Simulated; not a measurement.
## Run report: Ba⁺, atomic calculation

- system: the Ba⁺ ion in the configuration [Xe] 6s1.
- method: scalar-relativistic Kohn-Sham, PBEsol, spin-unpolarised, spherical densities, finite nucleus (the in-house radial solver)

**Key numbers**

- outcome: converged
- total energy: −8131.8308 hartree
- kinetic energy: 8583.1759 hartree
- electron–nucleus energy: −19667.7710 hartree
- Hartree energy: 3146.8615 hartree
- exchange–correlation energy: −194.097318 hartree
- radius at density 0.001 e/bohr³: 4.71 bohr
- SCF iterations: 14
- hardware: 1 thread of Arm Neoverse V2, 23 GiB of memory available, shared host

**The input**
```
Z 56
configuration [Xe] 6s1
relativity scalar-relativistic
functional pbe_sol,pbe_sol
spin unpolarised
nucleus finite rms 4.8378 fm
c 137.035999084
```

Energies in input and log are in hartree, lengths in bohr (the nuclear radius in fm).

The run was one of a batch that the task file lists, launched with:
```bash
python <driver script> task.json out
```

**The program's output**
```
1s      1   2.0000       -1368.71950814
2s      1   2.0000        -216.53463856
2p      1   6.0000        -194.23348942
3s      1   2.0000         -45.86652005
3p      1   6.0000         -38.71605157
3d      1  10.0000         -28.31977766
4s      1   2.0000          -9.16200668
4p      1   6.0000          -6.85463524
4d      1  10.0000          -3.50405386
5s      1   2.0000          -1.44747837
5p      1   6.0000          -0.89614549
6s      1   1.0000          -0.27884955
Etot -8131.8308317019555
Ekin 8583.17589663645
Encl -19667.770956507513
Eh 3146.8615466058045
Exc -194.0973184366972
err 1.0224937909245335e-09
it 14
```

**Orbitals**

| orbital | occupation | energy (eV) | ⟨r⟩ (bohr) | outer maximum (bohr) |
| --- | --- | --- | --- | --- |
| 1s | 2 | −37244.8 | 0.02559 | 0.0164 |
| 2s | 2 | −5892.2 | 0.1098 | 0.0929 |
| 2p | 6 | −5285.4 | 0.09621 | 0.0746 |
| 3s | 2 | −1248.1 | 0.2921 | 0.266 |
| 3p | 6 | −1053.5 | 0.2901 | 0.261 |
| 3d | 10 | −770.620 | 0.2667 | 0.215 |
| 4s | 2 | −249.311 | 0.6741 | 0.625 |
| 4p | 6 | −186.524 | 0.7158 | 0.654 |
| 4d | 10 | −95.350 | 0.8007 | 0.695 |
| 5s | 2 | −39.388 | 1.636 | 1.47 |
| 5p | 6 | −24.385 | 1.910 | 1.67 |
| 6s | 1 | −7.588 | 4.315 | 3.86 |

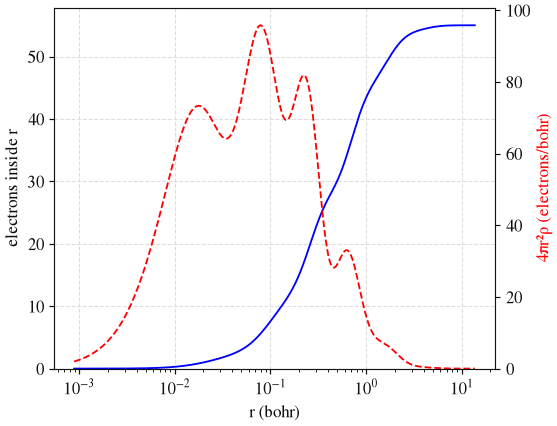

*The number of electrons inside radius r (solid) and the radial density 4πr²ρ (dashed).*

The count levels off at 55 electrons. Half of them lie within 0.411 bohr, 90 % within 1.70 bohr and 99 % within 4.15 bohr. The radial density has minima at 0.0346, 0.148 and 0.462 bohr, where the count stands at 2.0, 11.2 and 29.0; these part the shells that the density resolves.

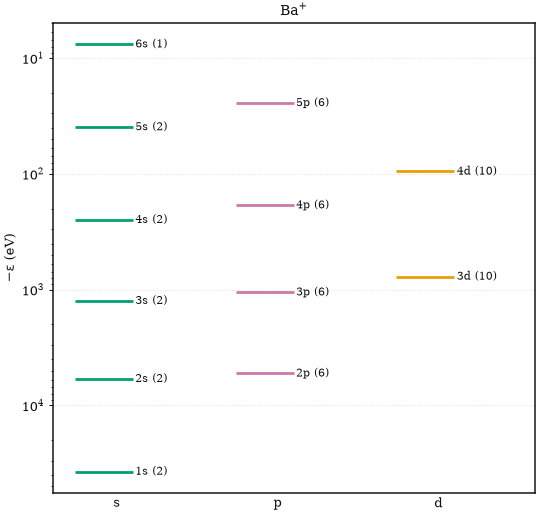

*All occupied levels, on a logarithmic scale of binding energy, are drawn by angular momentum (occupations in brackets).*

The highest occupied level is 6s at −7.59 eV. The highest 4 occupied levels, from the top down, are 6s (−7.59 eV), 5p (−24.4 eV), 5s (−39.4 eV), 4d (−95.4 eV). The measured ionisation energy (NIST) is 10.0 eV; minus the highest level, 7.59 eV, lies 24 % below it, as is usual for a semilocal functional, whose potential decays too fast.

Time and hardware: the run behind this took 0.11 s of wall time on one thread of Arm Neoverse V2. The machine was shared with other jobs.
